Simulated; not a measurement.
# Ti3Ag (P4/mmm): test of the smearing width, by script

Wanted for Ti3Ag (P4/mmm): a test of the smearing width.

Computed with an electronic-structure code, driven from Python. Level of theory: DFT RPBE, plane waves, PAW.

### Step 1. The structure

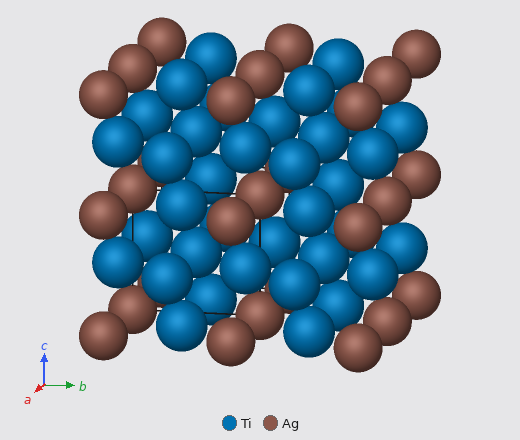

The structure that the script starts from, seen slightly off an axis (titanium blue, silver brown). 2×2×2 cells are drawn. Atoms on cell faces are repeated.

No structure file is read: the coordinates are typed or built in the script.

### Step 2. The code

The input, smear_ti3ag.py:

```python
import dft as az
import matplotlib.pyplot as plt
from pymatgen.core import Lattice, Structure
from pymatgen.io.ase import AseAtomsAdaptor


def main() -> None:
    pmg_structure = Structure(
        Lattice([(4.187, 0.0, 0.0), (0.0, 4.187, 0.0), (0.0, 0.0, 3.95)]),
        ['Ti', 'Ti', 'Ti', 'Ag'],
        [
            (0.0, 0.5, 0.5),
            (0.5, 0.0, 0.5),
            (0.5, 0.5, 0.0),
            (0.0, 0.0, 0.0),
        ],
    )
    structure = az.Crystal.from_ase(AseAtomsAdaptor.get_atoms(pmg_structure))

    calculation = (
        structure.calculation()
        .functional('rpbe')
        .accuracy('medium')
        .kpoints(length=12)
        .mixing('broyden', ndim=8, beta=0.4)
        .scf(tolerance=1e-07)
        .stress()
    )

    rows = []
    for value in [0.25, 0.15, 0.1, 0.05, 0.025]:
        data = calculation.occupations('fermi_dirac', width=value).run().report
        rows.append((value, data['free_energy_ev'] / len(data['lattice']['sites']), data['n_iterations'], sum(data['stress_gpa'][i][i] for i in range(3)) / 3, data['n_kpoints']))

    print('  width (eV)   F/atom (eV)    iterations       P (GPa)      k-points')
    for row in rows:
        print(f'{str(row[0]):>12s}  {row[1]:12.5f}  {row[2]:12d}  {row[3]:12.3f}  {row[4]:12d}')

    for row in rows[:-1]:
        shift = 1000 * (row[1] - rows[-1][1])
        print(f'{row[0]}: {shift:+.2f} meV/atom' + ('  (within 5 meV)' if abs(shift) < 5 else ''))
    plt.figure(figsize=(4.5, 3))
    plt.plot([str(row[0]) for row in rows], [1000 * (row[1] - rows[-1][1]) for row in rows], 'o-')
    plt.xlabel('width (eV)')
    plt.ylabel('F - F(last) (meV/atom)')
    plt.tight_layout()
    plt.savefig('smear.png', dpi=100)


if __name__ == '__main__':
    main()
```

### Step 3. What the engine is handed

The engine receives this input (first run):

```yaml
crystal:
  lattice:
    - [4.187, 0.0, 0.0]
    - [0.0, 4.187, 0.0]
    - [0.0, 0.0, 3.95]
  atoms:
    - { symbol: Ti, position: [0.0, 0.5, 0.5] }
    - { symbol: Ti, position: [0.5, 0.0, 0.5] }
    - { symbol: Ti, position: [0.5, 0.5, 0.0] }
    - { symbol: Ag, position: [0.0, 0.0, 0.0] }
accuracy: medium
kpoints:
  mp_grid:
    grid: [3, 3, 3]
hamiltonian:
  xc: rpbe
scf:
  convergence:
    dr2_threshold: 1.0e-07
  mixing:
    algorithm: broyden
    beta: 0.4
    ndim: 8
  occupations:
    method: fermi_dirac
    width: 0.25
output:
  stress: true
```

### Step 4. The run

The run is started by

```bash
> python smear_ti3ag.py
```

Log:

```text
DeckWarning: basis.ecutwfc = 420 eV, auto-derived from the records' recommended cutoffs: set by Ti (normal level)
DeckWarning: output.stress: scf.convergence.dr2_threshold = 1e-7 eV (the SCF's general default) is looser than the 4e-10 eV advised for a printed stress (1e-10 eV for each atom of the cell: 4). What an SCF threshold leaves in a stress goes as its square root, and in the free energy as the threshold itself, and one threshold admits the most on a small cell: of the crystals measured, under no [...]
  width (eV)   F/atom (eV)    iterations       P (GPa)      k-points
        0.25   -3777.73269             9         4.098             6
        0.15   -3777.62301             8         3.185             6
         0.1   -3777.58502             8         2.866             6
        0.05   -3777.55957             8         2.632             6
       0.025   -3777.55261             8         2.536             6
0.25: -180.08 meV/atom
0.15: -70.40 meV/atom
0.1: -32.40 meV/atom
0.05: -6.96 meV/atom
```

(Warnings from the package without file and line, shortened.)

It took 7.4 s on 1 thread of Arm Neoverse V1, shared host; peak memory 0.46 GiB.

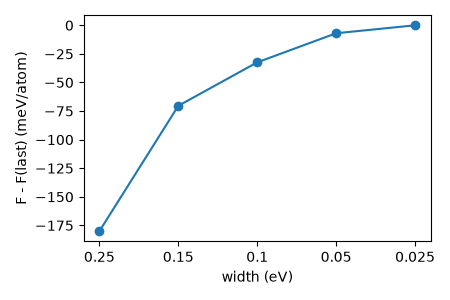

smear.png, as the script drew it.

### Step 5. Inputs of later runs

The engine's inputs for some of the other runs:

Run 2, against run 1:

```diff
@@ -26 +26 @@
-    width: 0.25
+    width: 0.15
```

Run 3, against run 1:

```diff
@@ -26 +26 @@
-    width: 0.25
+    width: 0.1
```

Run 4, against run 1:

```diff
@@ -26 +26 @@
-    width: 0.25
+    width: 0.05
```

### Step 6. The runs side by side

From the records of these 5 runs:

| run | width (eV) | energy from run 5 (meV/atom) | the same at zero width (meV/atom) | pressure (GPa) | SCF cycles | CPU time (s) |
| --- | --- | --- | --- | --- | --- | --- |
| 1 | 0.25 | -180.08 | -19.40 | 4.10 | 9 | 1.2 |
| 2 | 0.15 | -70.40 | -6.90 | 3.19 | 8 | 0.91 |
| 3 | 0.1 | -32.40 | -2.75 | 2.87 | 8 | 0.92 |
| 4 | 0.05 | -6.96 | -0.13 | 2.63 | 8 | 0.92 |
| 5 | 0.025 | 0.00 | 0.00 | 2.54 | 8 | 0.95 |

Energies are free energies F = E - TS of the smeared occupations. 

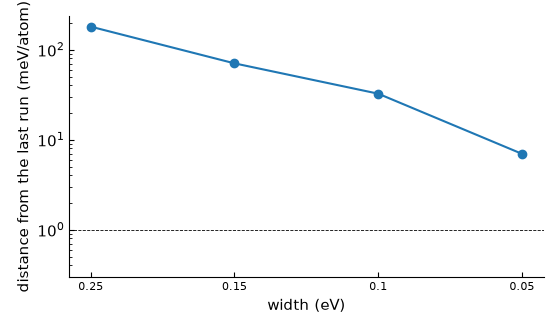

How far each run lies from the last one; the dashed line marks 1 meV/atom.

### Step 7. Outcome

| quantity | value |
| --- | --- |
| runs compared | 5 |
| last run but one, from the last | -6.96 meV/atom |
| within 5 meV/atom of the last run from | no earlier run |

What this shows: Going from 0.025 to 0.25 eV changes F by -180.1 meV an atom. With this scheme F falls roughly as the square of the width; the report's estimate for zero width (energy_sigma0_ev) moves by only -19.4 meV. The pressure moves from 2.54 to 4.10 GPa. What to keep in mind:
- Spin is left out of this run.
- For a metal this mesh is coarse.
- A Fermi-Dirac width this large means warm electrons, whose thermal share enters the free energy.
- The narrowest width needs the finest mesh, so the last row is no converged reference.
- Pressure is positive in compression.
